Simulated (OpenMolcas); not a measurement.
**Mn³⁺: multiconfigurational calculation**

System: Mn³⁺, among 4 point charges of −1 e at 2 Å, tetrahedron (Td), whose field is part of the energies.
Method: state-averaged SS-CASPT2, IPEA shift 0.25, imaginary shift 0.1 hartree, closed shells 3s 3p correlated, active space 4 electrons in the shell 3d, basis ANO-RCC-VDZP, DKH2 scalar Hamiltonian, spin-orbit coupling by RASSI with atomic mean-field integrals (OpenMolcas).

**Input file**
```
&GATEWAY
Coord
1

Mn 0.0 0.0 0.0
Basis=ANO-RCC-VDZP
Group=NoSym
NoMove
AngMom=0.0 0.0 0.0
AMFI
XField
4 Angstrom 0
1.154701 1.154701 1.154701 -1.000000
1.154701 -1.154701 -1.154701 -1.000000
-1.154701 1.154701 -1.154701 -1.000000
-1.154701 -1.154701 1.154701 -1.000000
&SEWARD
&RASSCF
FileOrb=start.orb
Symmetry=1
Spin=5
nActEl=4 0 0
Inactive=9
Ras2=5
CIRoot=5 5 1
SDav=5
CIMx=300
Iter=120 100
PrWF=0.3
OrbListing=Nothing
MaxOrb=0
>>> COPY $Project.JobIph JOB001
&RASSCF
FileOrb=start.orb
Symmetry=1
Spin=3
nActEl=4 0 0
Inactive=9
Ras2=5
CIRoot=45 45 1
SDav=45
CIMx=300
Iter=120 100
PrWF=0.3
OrbListing=Nothing
MaxOrb=0
>>> COPY $Project.JobIph JOB002
&RASSCF
FileOrb=start.orb
Symmetry=1
Spin=1
nActEl=4 0 0
Inactive=9
Ras2=5
CIRoot=50 50 1
SDav=50
CIMx=300
Iter=120 100
PrWF=0.3
OrbListing=Nothing
MaxOrb=0
>>> COPY $Project.JobIph JOB003
&RASSI
NrOfJobIphs=3 5 45 50
1 2 3 4 5
1 2 3 4 5 6 7 8 9 10 11 12 13 14 15 16 17 18 19 20 21 22 23 24 25 26 27
28 29 30 31 32 33 34 35 36 37 38 39 40 41 42 43 44 45
1 2 3 4 5 6 7 8 9 10 11 12 13 14 15 16 17 18 19 20 21 22 23 24 25 26 27
28 29 30 31 32 33 34 35 36 37 38 39 40 41 42 43 44 45 46 47 48 49 50
IphNames
JOB001
JOB002
JOB003
EJob
SpinOrbit
DIPRint=1.0
SOCoupling=1000.0
Subsets=2
Property=9
'ANGMOM' 1 'ANGMOM' 2 'ANGMOM' 3 'MLTPL  1' 1 'MLTPL  1' 2 'MLTPL  1' 3
'AMFI' 1 'AMFI' 2 'AMFI' 3
SOProperty=3
'ANGMOM' 1 'ANGMOM' 2 'ANGMOM' 3
>>> COPY JOB001 $Project.JobIph
&CASPT2
Multistate=5 1 2 3 4 5
NoMult
Frozen=5
IPEA=0.25
Imaginary=0.1
MaxIter=60
WThr=0.0 0.3 0.05
PrWF=0.5
NoMix
>>> COPY JOB002 $Project.JobIph
&CASPT2
Multistate=45 1 2 3 4 5 6 7 8 9 10 11 12 13 14 15 16 17 18 19 20 21 22
23 24 25 26 27 28 29 30 31 32 33 34 35 36 37 38 39 40 41 42 43 44 45
NoMult
Frozen=5
IPEA=0.25
Imaginary=0.1
MaxIter=60
WThr=0.0 0.3 0.05
PrWF=0.5
NoMix
>>> COPY JOB003 $Project.JobIph
&CASPT2
Multistate=50 1 2 3 4 5 6 7 8 9 10 11 12 13 14 15 16 17 18 19 20 21 22
23 24 25 26 27 28 29 30 31 32 33 34 35 36 37 38 39 40 41 42 43 44 45 46
47 48 49 50
NoMult
Frozen=5
IPEA=0.25
Imaginary=0.1
MaxIter=60
WThr=0.0 0.3 0.05
PrWF=0.5
NoMix
```

The file start.orb holds starting orbitals from an earlier step. A driver script formed the levels outside the program, from RASSI's spin-orbit matrix and the CASPT2 energies (for multi-state variants, the effective Hamiltonian), averaged over the components of each term or state. The log and the time are those of the CASPT2 step.

Run as:
```bash
OMP_NUM_THREADS=1 MOLCAS_MEM=1689 MOLCAS_PROJECT=a pymolcas a.inp > a.log  # once for each step of the input, in one work folder
```

**Log (extracts)**
```
--- CASPT2 ---
Orbital specifications:
      -----------------------

      Symmetry species                           1
                                                 a
      Frozen orbitals                            5
      Inactive orbitals                          4
      Active orbitals                            5
      Secondary orbitals                        20
      Deleted orbitals                           0
      Number of basis functions                 34
Type of calculation                        SS-CASPT2
      Fock operator                              state-specific
      IPEA shift                                 0.25
      Real shift                                 0.00
      Imaginary shift                            0.10
      The input orbitals will be transformed to quasi-canonical
Reference energy:       -1158.5804493811
      E2 (Non-variational):      -0.2598307327
      Shift correction:          -0.0000726116
      E2 (Variational):          -0.2599033443
      Total energy:           -1158.8403527254
      Residual norm:              0.0000003003
      Reference weight:           0.96117
      Contributions to the CASPT2 correlation energy
      Active & Virtual Only:         -0.0319441008
      One Inactive Excited:          -0.1269852585
      Two Inactive Excited:          -0.1009013735
Reference energy:       -1158.5804493811
      E2 (Non-variational):      -0.2599545188
      Shift correction:          -0.0000728932
      E2 (Variational):          -0.2600274121
      Total energy:           -1158.8404767932
      Residual norm:              0.0000003171
      Reference weight:           0.96111
      Contributions to the CASPT2 correlation energy
      Active & Virtual Only:         -0.0320079506
      One Inactive Excited:          -0.1270337510
      Two Inactive Excited:          -0.1009128172
::    CASPT2 Root  1     Total energy:  -1158.84035273
::    CASPT2 Root  2     Total energy:  -1158.84047679
::    CASPT2 Root  3     Total energy:  -1158.84009969
::    CASPT2 Root  4     Total energy:  -1158.83571983
::    CASPT2 Root  5     Total energy:  -1158.83565299
--- CASPT2 ---
Orbital specifications:
      -----------------------

      Symmetry species                           1
                                                 a
      Frozen orbitals                            5
      Inactive orbitals                          4
      Active orbitals                            5
      Secondary orbitals                        20
      Deleted orbitals                           0
      Number of basis functions                 34
Type of calculation                        SS-CASPT2
      Fock operator                              state-specific
      IPEA shift                                 0.25
      Real shift                                 0.00
      Imaginary shift                            0.10
      The input orbitals will be transformed to quasi-canonical
Reference energy:       -1158.4749658550
      E2 (Non-variational):      -0.2633676212
      Shift correction:          -0.0000822421
      E2 (Variational):          -0.2634498633
      Total energy:           -1158.7384157183
      Residual norm:              0.0000009626
      Reference weight:           0.95973
      Contributions to the CASPT2 correlation energy
      Active & Virtual Only:         -0.0318183426
      One Inactive Excited:          -0.1350783671
      Two Inactive Excited:          -0.0964709114
Reference energy:       -1158.4749658550
      E2 (Non-variational):      -0.2633808804
      Shift correction:          -0.0000822113
      E2 (Variational):          -0.2634630917
      Total energy:           -1158.7384289467
      Residual norm:              0.0000009594
      Reference weight:           0.95973
      Contributions to the CASPT2 correlation energy
      Active & Virtual Only:         -0.0318190181
      One Inactive Excited:          -0.1350868665
      Two Inactive Excited:          -0.0964749958
::    CASPT2 Root  1     Total energy:  -1158.73841572
::    CASPT2 Root  2     Total energy:  -1158.73842895
::    CASPT2 Root  3     Total energy:  -1158.73824288
::    CASPT2 Root  4     Total energy:  -1158.73703886
::    CASPT2 Root  5     Total energy:  -1158.73707681
::    CASPT2 Root  6     Total energy:  -1158.73740299
::    CASPT2 Root  7     Total energy:  -1158.73594987
::    CASPT2 Root  8     Total energy:  -1158.73593954
::    CASPT2 Root  9     Total energy:  -1158.73588969
::    CASPT2 Root 10     Total energy:  -1158.73467368
::    CASPT2 Root 11     Total energy:  -1158.73501013
::    CASPT2 Root 12     Total energy:  -1158.73727593
::    CASPT2 Root 13     Total energy:  -1158.73719368
::    CASPT2 Root 14     Total energy:  -1158.73730277
::    CASPT2 Root 15     Total energy:  -1158.73062801
::    CASPT2 Root 16     Total energy:  -1158.73058653
::    CASPT2 Root 17     Total energy:  -1158.73037769
::    CASPT2 Root 18     Total energy:  -1158.72958462
::    CASPT2 Root 19     Total energy:  -1158.72960199
::    CASPT2 Root 20     Total energy:  -1158.73005424
::    CASPT2 Root 21     Total energy:  -1158.72846268
::    CASPT2 Root 22     Total energy:  -1158.71906482
::    CASPT2 Root 23     Total energy:  -1158.71901415
::    CASPT2 Root 24     Total energy:  -1158.71906088
::    CASPT2 Root 25     Total energy:  -1158.71599492
::    CASPT2 Root 26     Total energy:  -1158.71596989
::    CASPT2 Root 27     Total energy:  -1158.71454472
::    CASPT2 Root 28     Total energy:  -1158.71449383
::    CASPT2 Root 29     Total energy:  -1158.71470513
::    CASPT2 Root 30     Total energy:  -1158.71407738
--- CASPT2 ---
Orbital specifications:
      -----------------------

      Symmetry species                           1
                                                 a
      Frozen orbitals                            5
      Inactive orbitals                          4
      Active orbitals                            5
      Secondary orbitals                        20
      Deleted orbitals                           0
      Number of basis functions                 34
Type of calculation                        SS-CASPT2
      Fock operator                              state-specific
      IPEA shift                                 0.25
      Real shift                                 0.00
      Imaginary shift                            0.10
      The input orbitals will be transformed to quasi-canonical
Reference energy:       -1158.4242581860
      E2 (Non-variational):      -0.2619809857
      Shift correction:          -0.0000740497
      E2 (Variational):          -0.2620550355
      Total energy:           -1158.6863132215
      Residual norm:              0.0000002447
      Reference weight:           0.96109
      Contributions to the CASPT2 correlation energy
      Active & Virtual Only:         -0.0304210248
      One Inactive Excited:          -0.1370596318
      Two Inactive Excited:          -0.0945003291
Reference energy:       -1158.4227227422
      E2 (Non-variational):      -0.2632403266
      Shift correction:          -0.0000768688
      E2 (Variational):          -0.2633171954
      Total energy:           -1158.6860399376
      Residual norm:              0.0000003746
      Reference weight:           0.96046
      Contributions to the CASPT2 correlation energy
      Active & Virtual Only:         -0.0302683034
      One Inactive Excited:          -0.1391631594
      Two Inactive Excited:          -0.0938088638
::    CASPT2 Root  1     Total energy:  -1158.68631322
::    CASPT2 Root  2     Total energy:  -1158.68603994
::    CASPT2 Root  3     Total energy:  -1158.68710573
::    CASPT2 Root  4     Total energy:  -1158.68724067
::    CASPT2 Root  5     Total energy:  -1158.68607688
::    CASPT2 Root  6     Total energy:  -1158.68619033
::    CASPT2 Root  7     Total energy:  -1158.68612031
::    CASPT2 Root  8     Total energy:  -1158.68446929
::    CASPT2 Root  9     Total energy:  -1158.68369922
::    CASPT2 Root 10     Total energy:  -1158.68404811
::    CASPT2 Root 11     Total energy:  -1158.68315963
::    CASPT2 Root 12     Total energy:  -1158.68337110
::    CASPT2 Root 13     Total energy:  -1158.68315196
::    CASPT2 Root 14     Total energy:  -1158.69211204
::    CASPT2 Root 15     Total energy:  -1158.69267536
::    CASPT2 Root 16     Total energy:  -1158.69268623
::    CASPT2 Root 17     Total energy:  -1158.69266550
::    CASPT2 Root 18     Total energy:  -1158.69027627
::    CASPT2 Root 19     Total energy:  -1158.69039546
::    CASPT2 Root 20     Total energy:  -1158.68539429
::    CASPT2 Root 21     Total energy:  -1158.68548358
::    CASPT2 Root 22     Total energy:  -1158.68531787
::    CASPT2 Root 23     Total energy:  -1158.67992591
::    CASPT2 Root 24     Total energy:  -1158.65024288
::    CASPT2 Root 25     Total energy:  -1158.65012626
::    CASPT2 Root 26     Total energy:  -1158.65025152
::    CASPT2 Root 27     Total energy:  -1158.64475901
::    CASPT2 Root 28     Total energy:  -1158.64509227
::    CASPT2 Root 29     Total energy:  -1158.62343762
::    CASPT2 Root 30     Total energy:  -1158.62153023
```

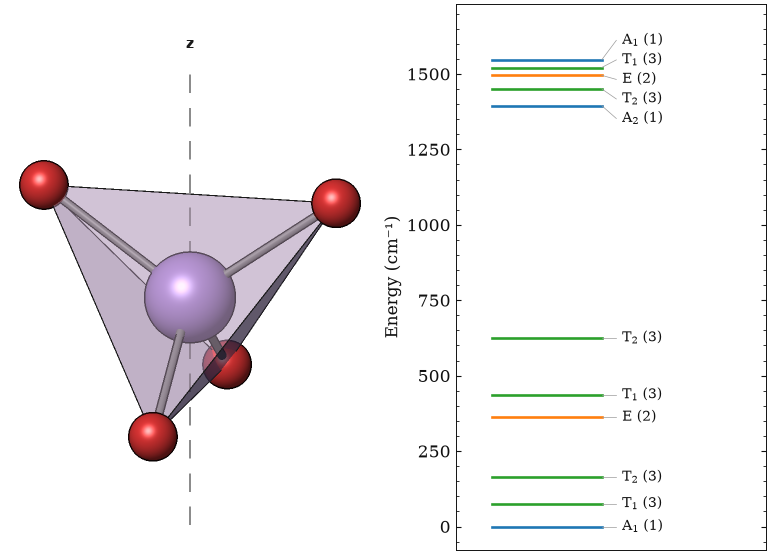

Figure 1. Mn³⁺ (3d⁴) among 4 point charges of −1 e at 2 Å, arranged as: tetrahedron (Td), with its levels. Labels give the representation in O, Td, D4 or D3 as the site allows (double group for half-integer spin) where it could be assigned and, in brackets, the degeneracy; spin-free states, where drawn, share the zero of the spin-orbit levels. The ground level is A₁, non-degenerate, 100 % from states of spin multiplicity 5. The next level lies at 76 cm⁻¹ (T₁).

**Key numbers**

- outcome: converged; degenerate states are split by up to 264 cm⁻¹
- energy of the lowest spin-free term: −1158.84031 hartree
- energy of the lowest spin-orbit level: −1158.84210 hartree
- CASPT2 correlation energy: −0.2599 hartree
- largest spread among components of a term: 263.5 cm⁻¹
- lowest reference weight: 0.946
- hardware: 1 thread of Arm Neoverse V2, 24 GiB of memory available, shared host
- wall time: 6.7 s

**Notes**

The components of ¹T1, which symmetry makes degenerate, are split by 264 cm⁻¹ in CASPT2, and those of 15 more by over 50 cm⁻¹. This is an artefact; the levels of such states rest on averages and are uncertain by about as much. Limits: point charges lack covalency, field too small at true ligand charges.
